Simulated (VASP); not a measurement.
# FeS2 (Marcasite): the relaxed cell at several levels, part 3 of 3

Aim: relax FeS2 (Marcasite) at several levels and hold each cell against experiment. The start is a cell from a database of measured crystal structures.

VASP 6.6.1, plane waves and PAW; the level of theory is named at each step.

So far. Step 2 (Relaxation with PBE): It ends with a largest force of 0.002 eV/Å and a pressure of 0.03 GPa. The volume lies -0.3 % from that of the database's start, which holds the thermal and zero-point expansion of its experiment. The conventional cell has a = 4.438, b = 5.412 and c = 3.390 Å. Step 3 (Relaxation with LDA): It ends at 12.80 Å³/atom, -5.9 % from the start, with 0.02 GPa left. The conventional cell has a = 4.347, b = 5.309 and c = 3.328 Å.

### Step 4. Relaxation with PBE + D3(BJ) (continued)

Level of this step: PBE with D3(BJ), spin-polarised from a ferromagnetic start; plane waves and PAW (Fe, S) (VASP).

Parts of OUTCAR (step 4):

```text
 Edisp (eV)   -2.47488

 Edisp (eV)   -2.47555

  Total       0.02278     0.05760     0.04740    -0.00000     0.00000     0.00000
  in kB       0.46260     1.16978     0.96265    -0.00000     0.00000     0.00000
  external pressure =        0.87 kB  Pullay stress =        0.00 kB

 POSITION                                       TOTAL-FORCE (eV/Angst)
 -----------------------------------------------------------------------------------
     -0.00000      5.35895      0.00000        -0.000000      0.000000      0.000000
      2.19424      2.67947      1.67730        -0.000000      0.000000      0.000000
      0.89673      2.01363      0.00000         0.000802      0.007819      0.000000
      3.49175      3.34531      3.35461        -0.000802     -0.007819     -0.000000
      3.09097      0.66584      1.67730         0.000802     -0.007819      0.000000
      1.29751      4.69311      1.67730        -0.000802      0.007819     -0.000000
 -----------------------------------------------------------------------------------
    total drift:                                0.000000      0.000000      0.000000

  FREE ENERGIE OF THE ION-ELECTRON SYSTEM (eV)
  ---------------------------------------------------
  free  energy   TOTEN  =       -38.5424062956 eV

  energy  without entropy=      -38.5423984312  energy(sigma->0) =      -38.54240236

 magnetization (x)
# of ion       s       p       d       tot
------------------------------------------
    1       -0.000  -0.000  -0.000  -0.000
    2       -0.000  -0.000  -0.000  -0.000
    3       -0.000   0.000   0.000  -0.000
    4       -0.000   0.000   0.000  -0.000
    5       -0.000   0.000   0.000  -0.000
    6       -0.000   0.000   0.000  -0.000
--------------------------------------------------
tot         -0.000  -0.000  -0.000  -0.000

[... 2 parts as in an earlier step ...]

[... 2 further parts left out ...]
[key lines of the parts left out:]
E-fermi :   8.6672
```

Relaxation path:

| step | energy less that of the first step (eV) | largest force (eV/Å) | pressure (GPa) | volume (Å³) |
| --- | --- | --- | --- | --- |
| 1 | 0.0000 | 0.3079 | -5.27 | 81.65 |
| 2 | -0.0176 | 0.1047 | 5.58 | 76.47 |
| 3 | -0.0551 | 0.1915 | 0.31 | 78.74 |
| 4 | -0.0600 | 0.0741 | 0.12 | 78.84 |
| 5 | -0.0610 | 0.0098 | 0.03 | 78.91 |
| 6 | -0.0610 | 0.0106 | 0.14 | 78.91 |
| 7 | -0.0610 | 0.0122 | -0.03 | 78.91 |
| 8 | -0.0611 | 0.0079 | 0.09 | 78.89 |

| conventional cell, symmetrised | before | after | change |
| --- | --- | --- | --- |
| a (Å) | 4.445 | 4.388 | -1.3 % |
| b (Å) | 5.425 | 5.359 | -1.2 % |
| c (Å) | 3.386 | 3.355 | -0.9 % |
| volume (Å³/atom) | 13.61 | 13.15 | -3.4 % |

The atoms that moved most (Å, as changes of fractional coordinates times the final cell):

| atom | dx | dy | dz | length |
| --- | --- | --- | --- | --- |
| S3 | 0.017 | -0.016 | 0.000 | 0.023 |
| S4 | -0.017 | 0.016 | 0.000 | 0.023 |
| S5 | 0.017 | 0.016 | 0.000 | 0.023 |
| S6 | -0.017 | -0.016 | 0.000 | 0.023 |

The relaxed structure:

```xyz
6
Lattice="4.3885 0.0000 0.0000 0.0000 5.3589 0.0000 0.0000 0.0000 3.3546" Properties=species:S:1:pos:R:3 pbc="T T T"
Fe    0.0000    0.0000    0.0000
Fe    2.1942    2.6795    1.6773
S     0.8967    2.0136    0.0000
S     3.4917    3.3453    0.0000
S     3.0910    0.6658    1.6773
S     1.2975    4.6931    1.6773
```

It ends at 13.15 Å³/atom, -3.4 % from the start, with 0.09 GPa left. The conventional cell has a = 4.388, b = 5.359 and c = 3.355 Å. Against plain PBE, the dispersion term moves a by -1.1 %, b by -1.0 % and c by -1.0 %.

### Step 5. The cells as a table

This step: relaxed cells at several levels; plane waves and PAW (VASP 6.6.1).

No new run; the numbers come from the runs before.

Lengths are those of the conventional cell; cost is the wall time of each run, as given at its step, times its ranks, without the set-up around it. Results by level, by row:

| level | volume (Å³/atom) | change from the start (%) | a (Å) | b (Å) | c (Å) | largest site moment (μB) | cost (core minutes) |
| --- | --- | --- | --- | --- | --- | --- | --- |
| PBE | 13.57 | -0.3 | 4.438 | 5.412 | 3.39 | 0 | 11.5 |
| LDA | 12.8 | -5.9 | 4.347 | 5.309 | 3.328 | 0 | 15.9 |
| PBE + D3(BJ) | 13.15 | -3.4 | 4.388 | 5.359 | 3.355 | 0 | 13 |

### Step 6. Outcome

- volume, PBE: 13.57 Å³/atom
- volume, LDA: 12.80 Å³/atom
- volume, PBE + D3(BJ): 13.15 Å³/atom

In words: For FeS2 (Marcasite) the levels give volumes between 12.80 Å³/atom (LDA) and 13.57 Å³/atom (PBE), a spread of 6.0 %, while the cost of the finished runs spans a factor of 1.4. Within 1 % of experiment on every length: PBE. The nearest, PBE, is among the cheap ones. Thermal and zero-point expansion, often some tenths of a per cent in length, bear on this order: with the measured lengths lowered by an assumed 0.4 % the nearest is still PBE. The costs hold the number of ionic steps as well as the price of the functional. All runs lost the moments they were started with, so they describe a non-magnetic state; an order that doesn't fit this cell would change the volume. Adding D3(BJ) to PBE changes the volume by -3.1 % (a by -1.1 %, b by -1.0 % and c by -1.0 %). Within 0.02 Å all end in space group Pnnm; the runs can't lower the symmetry of the start. Only the typed magnetic starts were tried, so the magnetic ground state may differ and with it the other results. Each is a single relaxation on the plane waves of the start cell, so larger changes of volume carry a basis-set error that was not tested here.

Comparison with the measured values:

| quantity | measured | PBE | LDA | PBE + D3(BJ) |
| --- | --- | --- | --- | --- |
| lattice constant a (Å) | 4.4474 | 4.438 (-0.2 %) | 4.347 (-2.3 %) | 4.388 (-1.3 %) |
| lattice constant b (Å) | 5.4287 | 5.412 (-0.3 %) | 5.309 (-2.2 %) | 5.359 (-1.3 %) |
| lattice constant c (Å) | 3.3852 | 3.390 (+0.1 %) | 3.328 (-1.7 %) | 3.355 (-0.9 %) |

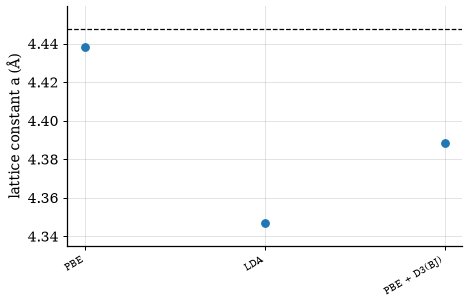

The lattice constant a by level; the dashed line is the measured value.

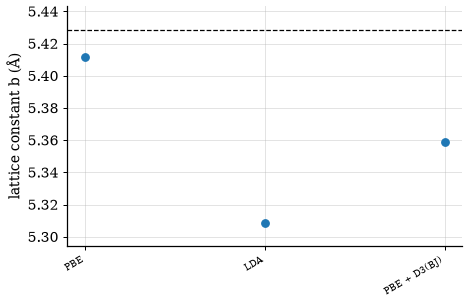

The lattice constant b by level; the dashed line is the measured value.

Measured values from pmc:8549780 (2021).

Verdict: For the lattice constant a, of the levels listed nearest comes PBE (-0.2 %) and farthest LDA (-2.3 %). For the lattice constant b, of the levels listed nearest comes PBE (-0.3 %) and farthest LDA (-2.2 %). For the lattice constant c, of the levels listed nearest comes PBE (+0.1 %) and farthest LDA (-1.7 %). The magnetic state of these runs (no moments) need not be that of the sample, so the match is not graded. For lattice constants the calculation has a static lattice, without zero-point motion or thermal expansion (measured at up to 160 K).

Measured cost of this study's runs, whether or not they are used above (VASP, cell relaxation, FeS2, 6 atoms, k-mesh 6×5×8, cutoff 520 eV), all on 2 MPI ranks of Intel Xeon Platinum 8488C (Sapphire Rapids), shared host:

| level | wall time |
| --- | --- |
| PBE, spin-polarised | 5.7 min |
| LDA, spin-polarised | 7.9 min |
| PBE+D3(BJ), spin-polarised | 6.5 min |

[Lines on the potential files, build, host, timing and source positions are cut from VASP's logs without a mark.]

[Logs are printed without paths, hosts, clocks, repeated set-up lines and the standing remarks that a program may print on its own settings, such as how far it seeks lower states.]

[Hosts, paths, dates, database ids (printed as entryN), source tags and the programs' standing remarks are cut or masked in the printed files.]

[A measured line is paired with the nearest computed mode of its activity, which favours agreement.]

[In band tables of VASP the shares of atoms and orbitals are scaled to a sum of 1 inside the atoms' spheres.]
